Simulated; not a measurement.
# CH₆AlBO: a spread of methods and bases

Aim: run CH₆AlBO under a spread of inputs, and see what each costs and gives.

Program: an electronic-structure code, Gaussian basis. Level of theory: the settings change from run to run. These are calculated values, not measurements.

### 1 The geometry

The geometry comes from an earlier relaxation with PBE0-D4 in a triple-zeta def2 set; it is a stationary point, not always the lowest conformer.

SMILES `[CH3][AlH][BH]O`, 10 atoms, charge 0, spin multiplicity 1.

Atoms are counted from 1 here; the program's logs count them from 0.

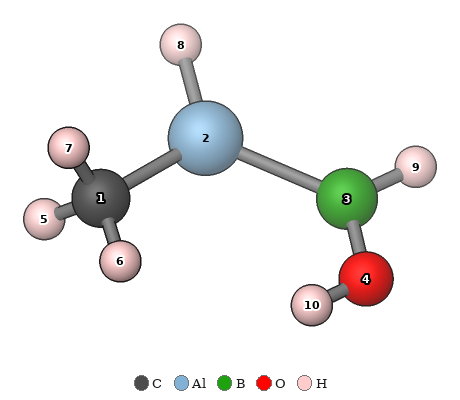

The geometry (carbon dark grey, aluminium light blue, boron green, oxygen red, hydrogen pink); atoms are numbered from 1 in the order of the file.

### 2 r2SCAN0/cc-pVTZ

Options: unrestricted orbitals.

in.yaml reads:

```yaml
crystal:
  periodic: [false, false, false]
  atoms:
    - {symbol: C, position_ang: [-1.564573, 0.529875, -0.299619]}
    - {symbol: Al, position_ang: [0.258972, 0.165088, -0.932063]}
    - {symbol: B, position_ang: [1.755630, -0.618653, 0.433626]}
    - {symbol: O, position_ang: [1.467553, -0.881620, 1.733705]}
    - {symbol: H, position_ang: [-2.289370, -0.067293, -0.865133]}
    - {symbol: H, position_ang: [-1.735415, 0.330261, 0.761969]}
    - {symbol: H, position_ang: [-1.830290, 1.577287, -0.482823]}
    - {symbol: H, position_ang: [0.563005, 0.468303, -2.469397]}
    - {symbol: H, position_ang: [2.898969, -0.864256, 0.143651]}
    - {symbol: H, position_ang: [0.558519, -0.690291, 1.978885]}
basis:
  gaussian: {orbitals: cc-pVTZ}
magnetization: {spin_polarized: true, initial_magnetization: 0}
hamiltonian: {xc: {name: r2SCAN0}}
```

On the command line:

```console
> dft run in.yaml --threads 2 --pin off --events-out ev --progress --plain --max-ram 4352MiB
```

Output:

```text
Functional definition: r2SCAN0
  name "r2SCAN0"
  cite "Bursch, Neugebauer, Ehlert & Grimme, J. Chem. Phys. 156, 134105 (2022) doi:10.1063/5.0086040"
  cite "Furness, Kaplan, Ning, Perdew & Sun, J. Phys. Chem. Lett. 11, 8208 (2020) doi:10.1021/acs.jpclett.0c02405"
  cite "Furness, Kaplan, Ning, Perdew & Sun, J. Phys. Chem. Lett. 11, 9248 (2020) doi:10.1021/acs.jpclett.0c03077"
  parent r2scan
  parameter a = 0.25
  parameter k0 = 0.174
  parameter k1 = 0.065
  parameter a1 = 4.9479
  exchange = (1 - a)*r2scan_x(k0 = k0, k1 = k1, a1 = a1) + a*exact_x
  correlation = r2scan_c
1197 factors; their error is unknown
mean field evaluation 1: about -10445.4824 eV, gradient 4.5e1 eV
mean field evaluation 2: about -10439.5269 eV, gradient 5.8e1 eV
mean field evaluation 4: about -10453.5745 eV, gradient 2.5e0 eV
mean field evaluation 8: about -10453.6072 eV, gradient 1.5e-2 eV
mean field evaluation 16: about -10453.6165 eV, gradient 5.6e-5 eV
mean field -10453.61649295 eV, -384.1633204003 hartree, gradient 5.6e-5 eV, S^2 0.000000; 1 other end points of the search recorded, 0 dependent functions left out
reference -10453.61650633 eV, -384.1633208918 hartree; 19, 19 occupied and 189, 189 virtual orbitals, 1197 factors
Total energy: -10453.61650633 eV, -384.1633208918 hartree
```

It took 11 s on 2 threads of Arm Neoverse V1, shared host; peak memory 0.58 GiB.

⟨S²⟩ 0.000.

### 3 MP2/def2-SVPD

This run has relativity set to scalar, correlated electrons set to outside_noble_gas, high accuracy.

Changes to in.yaml since step 2:

```diff
@@ -14,4 +14,6 @@
 basis:
-  gaussian: {orbitals: cc-pVTZ}
-magnetization: {spin_polarized: true, initial_magnetization: 0}
-hamiltonian: {xc: {name: r2SCAN0}}
+  gaussian: {orbitals: def2-SVPD}
+hamiltonian: {xc: {name: HF}, pseudopotentials: {relativity: scalar}}
+correlation: {method: mp2, electrons: outside_noble_gas}
+accuracy: high
+output: {forces: true}
```

Same command.

Output, cut to the lines that bear on the results:

```text
Functional definition: HF
  name "HF"
  cite "Fock, Z. Phys. 61, 126 (1930) doi:10.1007/BF01340294"
  parent pbe
[...]
2719 factors; integrals over basis functions are off by at most 3.6e-9 eV
[...]
mean field -10425.59277527 eV, -383.1334677706 hartree, gradient 4.1e-8 eV, S^2 0.000000; 0 other end points of the search recorded, 0 dependent functions left out
8 core orbitals not correlated: weight in the atoms' cores, before any rotation towards them, 1.000 or more for the frozen orbitals, at most 0.000 for the correlated occupied ones
reference -10425.59277527 eV, -383.1334677706 hartree; 11, 11 occupied and 116, 116 virtual orbitals, 2719 factors
second order -13.68920243 eV of doubles, -0.00000000 eV of singles
[...]
Total energy: -10439.28197770 eV, -383.6365366809 hartree
Relativity: scalar
Atom 0 at    -1.564573     0.529875    -0.299619 Å, force     0.089721    -0.022419    -0.015169 eV/Å
Atom 1 at     0.258972     0.165088    -0.932063 Å, force     0.226790    -0.018037    -0.190220 eV/Å
Atom 2 at     1.755630    -0.618653     0.433626 Å, force     0.053291     0.136224    -0.570410 eV/Å
Atom 3 at     1.467553    -0.881620     1.733705 Å, force     0.085032    -0.168462     0.541542 eV/Å
Atom 4 at    -2.289370    -0.067293    -0.865133 Å, force    -0.187329    -0.131385    -0.117528 eV/Å
Atom 5 at    -1.735415     0.330261     0.761969 Å, force    -0.055518    -0.043709     0.252176 eV/Å
Atom 6 at    -1.830290     1.577287    -0.482823 Å, force    -0.083586     0.242706    -0.030460 eV/Å
Atom 7 at     0.563005     0.468303    -2.469397 Å, force    -0.013529    -0.016960     0.084464 eV/Å
Atom 8 at     2.898969    -0.864256     0.143651 Å, force     0.120476    -0.028216    -0.021631 eV/Å
Atom 9 at     0.558519    -0.690291     1.978885 Å, force    -0.235349     0.050258     0.067235 eV/Å
Dipole moment:    -0.327634     0.064180     0.113536 e Å
```

Run time: 12 s. Hardware: 2 threads of Arm Neoverse V1, shared host; peak memory 0.63 GiB.

Largest force 0.589 eV/Å, dipole 1.69 D.

### 4 BLYP/cc-pVTZ

Set apart from the defaults: charge +1, multiplicity 2, D4 dispersion, high accuracy.

Changes to in.yaml since step 3:

```diff
@@ -14,5 +14,6 @@
 basis:
-  gaussian: {orbitals: def2-SVPD}
-hamiltonian: {xc: {name: HF}, pseudopotentials: {relativity: scalar}}
-correlation: {method: mp2, electrons: outside_noble_gas}
+  gaussian: {orbitals: cc-pVTZ}
+total_charge: 1
+magnetization: {spin_polarized: true, initial_magnetization: 1}
+hamiltonian: {xc: {name: BLYP}, dispersion: d4}
 accuracy: high
```

Same command.

Output, cut to the lines that bear on the results:

```text
Functional definition: BLYP
  name "BLYP"
  cite "Becke, Phys. Rev. A 38, 3098 (1988) doi:10.1103/PhysRevA.38.3098"
  cite "Lee, Yang & Parr, Phys. Rev. B 37, 785 (1988) doi:10.1103/PhysRevB.37.785"
[...]
3723 factors; integrals over basis functions are off by at most 1.5e-8 eV
[...]
mean field -10447.22352371 eV, -383.9283831139 hartree, gradient 5.9e-8 eV, S^2 0.752699; 3 other end points of the search recorded, 0 dependent functions left out
[...]
reference -10447.22358609 eV, -383.9283854062 hartree; 19, 18 occupied and 189, 190 virtual orbitals, 3723 factors
Total energy: -10447.49413337 eV, -383.9383278355 hartree
Atom 0 at    -1.564573     0.529875    -0.299619 Å, force    -0.421411    -0.149317     1.035516 eV/Å
Atom 1 at     0.258972     0.165088    -0.932063 Å, force    -1.081827     0.795364    -1.873959 eV/Å
Atom 2 at     1.755630    -0.618653     0.433626 Å, force     1.199375    -1.160980     3.117093 eV/Å
Atom 3 at     1.467553    -0.881620     1.733705 Å, force     0.209762     0.535425    -2.255381 eV/Å
Atom 4 at    -2.289370    -0.067293    -0.865133 Å, force     0.215017    -0.348834    -0.254852 eV/Å
Atom 5 at    -1.735415     0.330261     0.761969 Å, force    -0.086715     0.004446     0.087685 eV/Å
Atom 6 at    -1.830290     1.577287    -0.482823 Å, force     0.398102     0.271349    -0.117051 eV/Å
Atom 7 at     0.563005     0.468303    -2.469397 Å, force     0.449284    -0.187287     0.222209 eV/Å
Atom 8 at     2.898969    -0.864256     0.143651 Å, force    -0.078116     0.247248    -0.848561 eV/Å
Atom 9 at     0.558519    -0.690291     1.978885 Å, force    -0.803472    -0.007413     0.887299 eV/Å
Dipole moment:    -0.038094     0.008745     0.007746 e Å
```

Run time: 27 s. Hardware: 2 threads of Arm Neoverse V1, shared host; peak memory 1.1 GiB.

Largest force 3.536 eV/Å, ⟨S²⟩ 0.753.

### 5 BHLYP/6-31G

Changes to in.yaml since step 4:

```diff
@@ -14,7 +14,3 @@
 basis:
-  gaussian: {orbitals: cc-pVTZ}
-total_charge: 1
-magnetization: {spin_polarized: true, initial_magnetization: 1}
-hamiltonian: {xc: {name: BLYP}, dispersion: d4}
-accuracy: high
-output: {forces: true}
+  gaussian: {orbitals: 6-31G}
+hamiltonian: {xc: {name: BHLYP}}
```

Same command.

Output:

```text
Functional definition: BHLYP
  name "BHLYP"
  cite "Becke, J. Chem. Phys. 98, 1372 (1993) doi:10.1063/1.464304"
  cite "Becke, Phys. Rev. A 38, 3098 (1988) doi:10.1103/PhysRevA.38.3098"
  cite "Lee, Yang & Parr, Phys. Rev. B 37, 785 (1988) doi:10.1103/PhysRevB.37.785"
  parameter a = 0.5
  exchange = (1 - a)*b88_x + a*exact_x
  correlation = lyp_c
658 factors; integrals over basis functions are off by at most 2.5e-4 eV
mean field evaluation 1: about -10445.7768 eV, gradient 4.9e1 eV
mean field evaluation 2: about -10445.0848 eV, gradient 5.3e1 eV
mean field evaluation 4: about -10450.7861 eV, gradient 1.8e0 eV
mean field evaluation 8: about -10451.1115 eV, gradient 1.1e-1 eV
mean field evaluation 16: about -10451.1116 eV, gradient 3.8e-5 eV
mean field -10451.11159781 eV, -384.0712672017 hartree, gradient 3.8e-5 eV, S^2 0.000000; 0 other end points of the search recorded, 0 dependent functions left out
reference -10451.11176686 eV, -384.0712734141 hartree; 19, 19 occupied and 33, 33 virtual orbitals, 658 factors
Total energy: -10451.11176686 eV, -384.0712734141 hartree
```

Run time: 1.1 s. Hardware: 2 threads of Arm Neoverse V1, shared host.

### 6 LC-wPBE/aug-cc-pVDZ

This run has high accuracy, the search for lower states set to off.

Changes to in.yaml since step 5:

```diff
@@ -14,3 +14,5 @@
 basis:
-  gaussian: {orbitals: 6-31G}
-hamiltonian: {xc: {name: BHLYP}}
+  gaussian: {orbitals: aug-cc-pVDZ}
+hamiltonian: {xc: {name: LC-wPBE}}
+accuracy: high
+scf: {lower_state_search: off}
```

The command is unchanged.

Output, cut to the lines that bear on the results:

```text
Functional definition: LC-wPBE
  name "LC-wPBE"
  cite "Vydrov & Scuseria, J. Chem. Phys. 125, 234109 (2006) doi:10.1063/1.2409292"
  cite "Heyd & Scuseria, J. Chem. Phys. 120, 7274 (2004) doi:10.1063/1.1668634"
  cite "Ernzerhof & Perdew, J. Chem. Phys. 109, 3313 (1998) doi:10.1063/1.476928"
  cite "Perdew, Burke & Ernzerhof, Phys. Rev. Lett. 77, 3865 (1996) doi:10.1103/PhysRevLett.77.3865"
  parent pbe
[...]
2961 factors; integrals over basis functions are off by at most 3.7e-9 eV
973 factors; integrals over basis functions are off by at most 1.8e-9 eV
[...]
mean field -10451.06329327 eV, -384.0694920427 hartree, gradient 1.8e-8 eV, S^2 0.000000; 0 other end points of the search recorded, 0 dependent functions left out
reference -10451.06329328 eV, -384.0694920428 hartree; 19, 19 occupied and 131, 131 virtual orbitals, 2961 factors
Total energy: -10451.06329328 eV, -384.0694920428 hartree
Checks for a lower state left out: stability, starts, cluster_reference, orbital_swaps, neighbouring_geometries, increment
```

It took 9.5 s on 2 threads of Arm Neoverse V1, shared host; peak memory 0.57 GiB.

### 7 BCCD(T)/def2-SVP

Set apart from the defaults: coordinates scaled by 0.92.

in.yaml reads:

```yaml
crystal:
  periodic: [false, false, false]
  atoms:
    - {symbol: C, position_ang: [-1.439407, 0.487485, -0.275650]}
    - {symbol: Al, position_ang: [0.238255, 0.151881, -0.857498]}
    - {symbol: B, position_ang: [1.615180, -0.569161, 0.398936]}
    - {symbol: O, position_ang: [1.350148, -0.811090, 1.595009]}
    - {symbol: H, position_ang: [-2.106221, -0.061910, -0.795923]}
    - {symbol: H, position_ang: [-1.596581, 0.303840, 0.701011]}
    - {symbol: H, position_ang: [-1.683867, 1.451104, -0.444197]}
    - {symbol: H, position_ang: [0.517965, 0.430838, -2.271846]}
    - {symbol: H, position_ang: [2.667052, -0.795116, 0.132159]}
    - {symbol: H, position_ang: [0.513838, -0.635068, 1.820574]}
basis:
  gaussian: {orbitals: def2-SVP}
hamiltonian: {xc: {name: HF}}
correlation: {method: bccd_t}
```

Launched as before.

Output, cut to the lines that bear on the results:

```text
Functional definition: HF
  name "HF"
  cite "Fock, Z. Phys. 61, 126 (1930) doi:10.1007/BF01340294"
  parent pbe
[...]
881 factors; integrals over basis functions are off by at most 1.2e-3 eV
[...]
mean field -10410.88769497 eV, -382.5930660370 hartree, gradient 5.4e-6 eV, S^2 0.000000; 0 other end points of the search recorded, 0 dependent functions left out
8 core orbitals not correlated: weight in the atoms' cores, before any rotation towards them, 1.000 or more for the frozen orbitals, at most 0.000 for the correlated occupied ones
reference -10410.88769497 eV, -382.5930660370 hartree; 11, 11 occupied and 71, 71 virtual orbitals, 881 factors
second order -12.94551917 eV of doubles, -0.00000000 eV of singles
cycle   1  -13.79285744 eV  change   -8.5e-1 eV  update   8.3e-2
[...]
cycle   9  -14.19428786 eV  change   -5.8e-6 eV  update   1.7e-5
perturbative correction -0.35900362 eV, -0.0131931396 hartree
Total energy: -10425.44098645 eV, -383.1278896342 hartree
```

Wall time 4.1 s (2 threads of Arm Neoverse V1, shared host).

### 8 CCSD/cc-pVTZ

Options: coordinates scaled by 1.12.

in.yaml reads:

```yaml
crystal:
  periodic: [false, false, false]
  atoms:
    - {symbol: C, position_ang: [-1.752322, 0.593461, -0.335573]}
    - {symbol: Al, position_ang: [0.290049, 0.184899, -1.043911]}
    - {symbol: B, position_ang: [1.966306, -0.692892, 0.485661]}
    - {symbol: O, position_ang: [1.643659, -0.987414, 1.941750]}
    - {symbol: H, position_ang: [-2.564095, -0.075368, -0.968949]}
    - {symbol: H, position_ang: [-1.943664, 0.369892, 0.853405]}
    - {symbol: H, position_ang: [-2.049925, 1.766561, -0.540761]}
    - {symbol: H, position_ang: [0.630566, 0.524499, -2.765725]}
    - {symbol: H, position_ang: [3.246846, -0.967967, 0.160889]}
    - {symbol: H, position_ang: [0.625541, -0.773126, 2.216351]}
basis:
  gaussian: {orbitals: cc-pVTZ}
hamiltonian: {xc: {name: HF}}
correlation: {method: ccsd}
```

The command is unchanged.

Output, cut to the lines that bear on the results:

```text
Functional definition: HF
  name "HF"
  cite "Fock, Z. Phys. 61, 126 (1930) doi:10.1007/BF01340294"
  parent pbe
[...]
1218 factors; integrals over basis functions are off by at most 9.6e-4 eV
[...]
mean field -10416.69297388 eV, -382.8064061021 hartree, gradient 1.9e-6 eV, S^2 0.000000; 0 other end points of the search recorded, 0 dependent functions left out
8 core orbitals not correlated: weight in the atoms' cores, before any rotation towards them, 1.000 or more for the frozen orbitals, at most 0.000 for the correlated occupied ones
reference -10416.69297388 eV, -382.8064061021 hartree; 11, 11 occupied and 189, 189 virtual orbitals, 1218 factors
second order -16.66834018 eV of doubles, -0.00000000 eV of singles
cycle   1  -17.13119831 eV  change   -4.6e-1 eV  update   1.1e-1
[...]
cycle  10  -17.80741541 eV  change   -1.8e-5 eV  update   2.5e-5
Total energy: -10434.50038930 eV, -383.4608165483 hartree
```

Run time: 33 s. Hardware: 2 threads of Arm Neoverse V1, shared host; peak memory 2.7 GiB.

T1 0.016.

### 9 BLYP/def2-SVP

This run has finite nuclei.

in.yaml reads:

```yaml
crystal:
  periodic: [false, false, false]
  atoms:
    - {symbol: C, position_ang: [-1.564573, 0.529875, -0.299619]}
    - {symbol: Al, position_ang: [0.258972, 0.165088, -0.932063]}
    - {symbol: B, position_ang: [1.755630, -0.618653, 0.433626]}
    - {symbol: O, position_ang: [1.467553, -0.881620, 1.733705]}
    - {symbol: H, position_ang: [-2.289370, -0.067293, -0.865133]}
    - {symbol: H, position_ang: [-1.735415, 0.330261, 0.761969]}
    - {symbol: H, position_ang: [-1.830290, 1.577287, -0.482823]}
    - {symbol: H, position_ang: [0.563005, 0.468303, -2.469397]}
    - {symbol: H, position_ang: [2.898969, -0.864256, 0.143651]}
    - {symbol: H, position_ang: [0.558519, -0.690291, 1.978885]}
basis:
  gaussian: {orbitals: def2-SVP, nuclear_model: gaussian}
hamiltonian: {xc: {name: BLYP}}
```

The command is unchanged.

Output:

```text
Functional definition: BLYP
  name "BLYP"
  cite "Becke, Phys. Rev. A 38, 3098 (1988) doi:10.1103/PhysRevA.38.3098"
  cite "Lee, Yang & Parr, Phys. Rev. B 37, 785 (1988) doi:10.1103/PhysRevB.37.785"
  parameter beta = 0.0042
  parameter a = 0.04918
  parameter b = 0.132
  parameter c = 0.2533
  parameter d = 0.349
  exchange = b88_x(beta = beta)
  correlation = lyp_c(a = a, b = b, c = c, d = d)
996 factors; their error is unknown
mean field evaluation 1: about -10435.3454 eV, gradient 7.6e1 eV
mean field evaluation 2: about -10391.0763 eV, gradient 1.5e2 eV
mean field evaluation 4: about -10448.4650 eV, gradient 1.1e1 eV
mean field evaluation 8: about -10448.7802 eV, gradient 2.2e-1 eV
mean field evaluation 16: about -10448.7419 eV, gradient 4.3e-5 eV
mean field -10448.74185436 eV, -383.9841807359 hartree, gradient 4.3e-5 eV, S^2 0.000000; 0 other end points of the search recorded, 0 dependent functions left out
reference -10448.74219930 eV, -383.9841934123 hartree; 19, 19 occupied and 71, 71 virtual orbitals, 996 factors
Total energy: -10448.74219930 eV, -383.9841934123 hartree
```

Wall time 1.2 s (2 threads of Arm Neoverse V1, shared host).

### 10 B2GP-PLYP/def2-SVPD

Options: charge -1, multiplicity 2, high accuracy, the search for lower states set to light.

Changes to in.yaml since step 9:

```diff
@@ -14,3 +14,7 @@
 basis:
-  gaussian: {orbitals: def2-SVP, nuclear_model: gaussian}
-hamiltonian: {xc: {name: BLYP}}
+  gaussian: {orbitals: def2-SVPD}
+total_charge: -1
+magnetization: {spin_polarized: true, initial_magnetization: 1}
+hamiltonian: {xc: {name: B2GP-PLYP}}
+accuracy: high
+scf: {lower_state_search: light}
```

The command is unchanged.

Output, cut to the lines that bear on the results:

```text
Functional definition: B2GP-PLYP
  name "B2GP-PLYP"
  cite "Karton, Tarnopolsky, Lamère, Schatz & Martin, J. Phys. Chem. A 112, 12868 (2008) doi:10.1021/jp801805p"
  cite "Becke, Phys. Rev. A 38, 3098 (1988) doi:10.1103/PhysRevA.38.3098"
  cite "Lee, Yang & Parr, Phys. Rev. B 37, 785 (1988) doi:10.1103/PhysRevB.37.785"
[...]
2716 factors; integrals over basis functions are off by at most 3.7e-9 eV
[...]
mean field -10435.79356277 eV, -383.5083397970 hartree, gradient 7.2e-8 eV, S^2 0.759074; 2 other end points of the search recorded, 0 dependent functions left out
8 core orbitals not correlated: weight in the atoms' cores, before any rotation towards them, 1.000 or more for the frozen orbitals, at most 0.000 for the correlated occupied ones
reference -10435.79358463 eV, -383.5083406002 hartree; 12, 11 occupied and 115, 116 virtual orbitals, 2716 factors
second order -16.49111826 eV of doubles, -0.00000000 eV of singles
Total energy: -10441.73038720 eV, -383.7265140707 hartree
```

Wall time 19 s (2 threads of Arm Neoverse V1, shared host); peak memory 0.75 GiB.

⟨S²⟩ 0.759.

### 11 All runs side by side

| level | charge | multiplicity | geometry | functions | energy (eV) | time |
| --- | --- | --- | --- | --- | --- | --- |
| r2SCAN0/cc-pVTZ | 0 | 1 | relaxed | 208 | -10453.617 | 11 s |
| MP2/def2-SVPD | 0 | 1 | relaxed | 135 | -10439.282 | 12 s |
| BLYP/cc-pVTZ | 1 | 2 | relaxed | 208 | -10447.494 | 27 s |
| BHLYP/6-31G | 0 | 1 | relaxed | 52 | -10451.112 | 1.1 s |
| LC-wPBE/aug-cc-pVDZ | 0 | 1 | relaxed | 150 | -10451.063 | 9.5 s |
| BCCD(T)/def2-SVP | 0 | 1 | scaled | 90 | -10425.441 | 4.1 s |
| CCSD/cc-pVTZ | 0 | 1 | scaled | 208 | -10434.500 | 33 s |
| BLYP/def2-SVP | 0 | 1 | relaxed | 90 | -10448.742 | 1.2 s |
| B2GP-PLYP/def2-SVPD | -1 | 2 | relaxed | 135 | -10441.730 | 19 s |

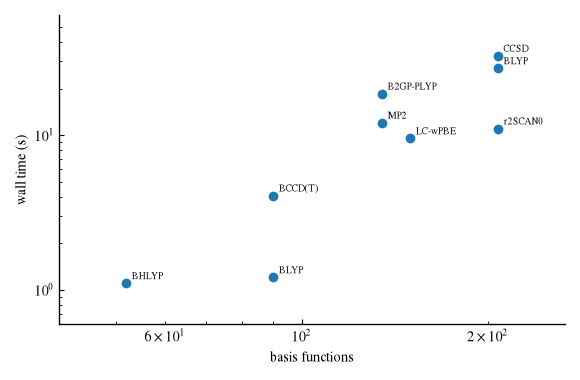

Wall time against the number of basis functions (shared host).

### 12 Outcome

```
                                         quantity               value
                                             runs                   9
                                         quickest  BHLYP/6-31G, 1.1 s
                                          slowest  CCSD/cc-pVTZ, 33 s
spread of total energies, same state and geometry             14.3 eV
```

**Reading.** CCSD/cc-pVTZ took 30 times as long as BHLYP/6-31G. The jobs differ in tasks and options as well as level. Total energies at one charge and spin differ by 14 eV between levels, so only differences within one level mean anything. Some of these runs are scalar-relativistic and others not, which shifts the totals of all-electron atoms past neon by eV; core potentials, where a basis has them, take the core out of the total altogether. At the PBE0-D4/def2-TZVP geometry and in the same state, runs without warnings or point charges leave forces up to 0.59 eV/Å (MP2/def2-SVPD).
